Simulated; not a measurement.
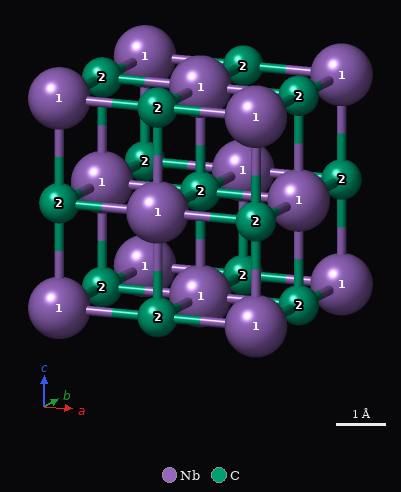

*The structure (ball-and-stick view of the cell 4 times as large as that of the calculation, set on its symmetry axes, seen slightly off an axis; atoms are numbered from 1 in the order of the input). An atom can appear more than once, as a periodic image.*

**NbC: single-point calculation**

- system: NbC (Fm-3m, 2 atoms in the cell)
- method: DFT PBE + D3(BJ) with three-body term, scalar-relativistic, plane waves, PAW, no spin polarisation

The structure derives from an entry of the Crystallography Open Database. It belongs to a series of runs on one base structure; here: volume × 0.98. Figures and captions count atoms from 1; the log counts them from 0 in places.

**The program's output**
```
Engine: dft, aarch64-unknown-linux-gnu
Pseudopotentials: kind: paw
Pseudopotential: Nb, paw, valence charge 13, recommended cutoff 420 eV (normal), Nb.paw
Pseudopotential: C, paw, valence charge 4, recommended cutoff 420 eV (normal), C.paw
Functional definition: PBE
  parameter kappa = 0.804
  parameter beta = 0.06672455060314922
  exchange = pbe_x(kappa = kappa, mu = beta*pi^2/3)
  correlation = pbe_c(beta = beta)
Crystal: 2 atoms, lattice volume = 21.667 Å³
Basis set: ecut = 420 eV, 411 PW (Γ), exchange–correlation on 48×48×48 points (8 copies of the dense FFT grid, shifted against one another)
Bands: 13, of which v1, the nominal top of the filled ones, is band 9 counted from 1 (8 counted from 0)
Symmetry: 48 space group operations
Space group: Fm-3m (ITA 225), of the structure as read, at distance tolerance 2.8e-5 Å
k-points: 47 of 1000
Non-local potential: Nb, projectors of the file, l = 0: 3, l = 1: 2, l = 2: 2, l = 3: 1
Non-local potential: C, projectors of the file, l = 0: 2, l = 1: 2, l = 2: 1
PAW form: soft (Blöchl's): semilocal exchange-correlation on the pseudo side does not see the compensation charge
PAW one-centre angular grid: Nb, 590 points (default); XC on 64 Gauss nodes
PAW one-centre angular grid: C, 110 points (default); XC on 64 Gauss nodes
Initial density: superposition of atomic densities (neutral atoms: chi_scale 0, normalization atom), corrected by the library's trained network
Initial wavefunctions: pseudopotential atomic-orbital guess
Functional: x = pbe(κ = 0.804, μ = 0.2195149727645171), c = pbe(β = 0.06672455060314922)
SCF iter   1: F=—  HF=-4805.206062 eV  |F-HF|=—  |Δ(HF+E_count)|=         —  Δρ=4.12e-3  dr2=4.44e-3  ethr=1.77e-3  ⟨swp⟩=5.1  Hψ=3216  notcnv=0
preconditioner: auto → none  [insulator: Δε(μ)=0.311 eV  Ē_g=9.647 eV  σ=0.050 eV  W_gap=0.89  n_scr=8 (ndim 8)  ℏωp=23.9 eV  f_vac=0.000  D(μ)=0.59/eV (n_scr^D=0)  ε∞_Penn≈7.2]
SCF iter   2: F=—  HF=-4805.205118 eV  |F-HF|=—  |Δ(HF+E_count)|=   9.45e-4  Δρ=1.85e-3  dr2=8.55e-4  ethr=2.61e-5  ⟨swp⟩=1.4  Hψ=1034  notcnv=0
SCF iter   3: F=—  HF=-4805.204983 eV  |F-HF|=—  |Δ(HF+E_count)|=   1.35e-4  Δρ=1.37e-4  dr2=2.46e-6  ethr=5.03e-6  ⟨swp⟩=2.1  Hψ=736  notcnv=0
SCF iter   4: F=—  HF=-4805.204982 eV  |F-HF|=—  |Δ(HF+E_count)|=   1.12e-6  Δρ=3.54e-5  dr2=1.82e-7  ethr=1.44e-8  ⟨swp⟩=2.1  Hψ=937  notcnv=0
iter 5 did not close the SCF: its close was put off for the readings that it lacked (scf_convergence_deferred on its scf_iter line)
SCF iter   5: F=-4805.204982 eV  HF=-4805.204982 eV  |F-HF|=2.73e-9  |Δ(HF+E_count)|=   5.21e-8  Δρ=8.88e-6  dr2=7.09e-9  ethr=1.07e-9  ⟨swp⟩=2.5  Hψ=966  notcnv=0
SCF iter   6: F=-4805.204982 eV  HF=-4805.204982 eV  |F-HF|=2.39e-10  |Δ(HF+E_count)|=   4.93e-9  Δρ=1.58e-6  dr2=3.70e-10  ethr=4.17e-11  ⟨swp⟩=3.3  Hψ=2094  notcnv=0
SCF 1 converged in 6 iterations: F = -4805.204982 eV  dr2 = 3.70e-10
  greatest PAW one-centre occupation: 0.998 electrons in one spin orbital (limit 2), on the Nb atom at site 0 (counted from 0), in its partial waves of l = 0
```

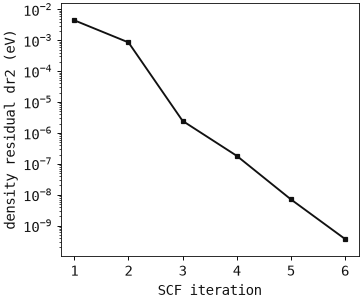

*Convergence of the self-consistent field: density residual dr2 against the SCF iteration.*

The residual falls at every step.

```
SCF converged after 6 iterations
Free energy (F): -4805.204982 eV
Harris-Foulkes:  -4805.204982 eV  (|F-HF|=2.39e-10)
Internal energy: -4805.204275 eV  (E = F + TS)
E sigma→0 (E₀):  -4805.204629 eV
Entropy (-TS):   -0.000706 eV (-0.353 meV/atom)
Fermi energy:    19.292569 eV
--- Per-component energies (eV) ---
  E_band       = -22.717322
  E_kinetic    = 487.271222
  E_local      = -681.860098  (includes V_loc(G=0)·N_el)
  E_nonlocal   = 143.971642
  E_hartree    = 208.226760
  E_xc         = -226.054938
  E_vxc        = -275.837425  (∫ρ·V_xc dr)
  E_paw        = -3171.500399  (= ΣΔE_a)
  E_vpaw       = -112.716373  (= ΣTr[D̂ρ^β])
  E_aug_tail   = 0.000021  (compensation charges beyond the density's cutoff)
  E_ewald      = -1564.345743
  E_disp       = -0.912742  (pairwise vdW)
  E_smearing   = -0.000706  (= −TS)
  E_closure    = -0.000000  (closes the sum)
  Σ components = -4805.204982   (vs F -4805.204982, Δ=0.00e0)
--- Forces (eV/Å), atoms counted from 1 ---
  atom   1  Nb    -0.00000000     0.00000000     0.00000000
  atom   2  C      0.00000000    -0.00000000    -0.00000000
  max |Σ_I F_I| component: 4.01e-30 eV/Å
--- Stress (GPa, compression-positive) ---
        6.714942       0.000000       0.000000
        0.000000       6.714942       0.000000
        0.000000      -0.000000       6.714942
  P = ⅓ Tr σ = 6.7149 GPa (67.149 kbar)
--- Band table (eV; the first three rows and the last of 47) ---
  k-point 0: bands = ["-36.2575", "-11.9550", "-11.9550", "-11.9550", "5.8381", "18.0635", "18.0635", "18.0635", "19.1784", "19.1784", "19.1784", "19.8061", "19.8061"]
  k-point 1: bands = ["-36.2459", "-12.0507", "-11.9637", "-11.9637", "6.1008", "17.0666", "17.4359", "17.4359", "18.5781", "18.5781", "19.7017", "21.5525", "21.5525"]
  k-point 2: bands = ["-36.2154", "-12.2943", "-11.9863", "-11.9863", "6.8271", "15.4644", "16.0627", "16.0627", "19.1974", "19.1974", "20.2912", "23.7850", "23.7850"]
  k-point 46: bands = ["-36.0935", "-12.6054", "-12.4507", "-12.2910", "7.9004", "14.9050", "14.9264", "15.1017", "20.2175", "21.7415", "22.8280", "24.4085", "25.4609"]
```

The run was set up as follows.

**Input file**
```yaml
crystal:
  lattice:
    - [0.0, 2.2127006952, 2.2127006952]
    - [2.2127006952, 0.0, 2.2127006952]
    - [2.2127006952, 2.2127006952, 0.0]
  atoms:
    - { symbol: Nb, position: [0.0, 0.0, 0.0] }
    - { symbol: C, position: [0.5, 0.5, 0.5] }
basis:
  ecutwfc: 420
  ecutrho_ratio: 4
kpoints:
  mp_grid: { grid: [10, 10, 10] }
hamiltonian:
  xc: pbe
  dispersion: d3bjatm
scf:
  occupations: { method: gaussian, width: 0.05 }
output:
  forces: true
  stress: true
  eigenvalues: true
```

Launched with:
```bash
dft run input.yaml --threads 4 --pin off --max-ram 8192MiB --backend cpu --events-out ev --progress --plain --runs-dir out
```

**Key numbers**

```csv
quantity,value
outcome,converged
space group (tolerance 0.01 Å),Fm-3m (225)
electrons treated,17
free energy,−4805.2050 eV
dispersion energy,−0.9127 eV
Fermi energy,19.293 eV
gap on the k-point mesh,none (metallic)
pressure,6.71 GPa
largest force (length of the vector),under 0.001 eV/Å
hardware,"4 threads of Arm Neoverse V1, 24 GiB of memory available, shared host"
wall time,0.54 s (CPU time 1.6 s)
peak memory,0.28 GiB
```

**Remarks**

The cell is under a pressure of 6.7 GPa at this level, so it is not at its equilibrium volume.
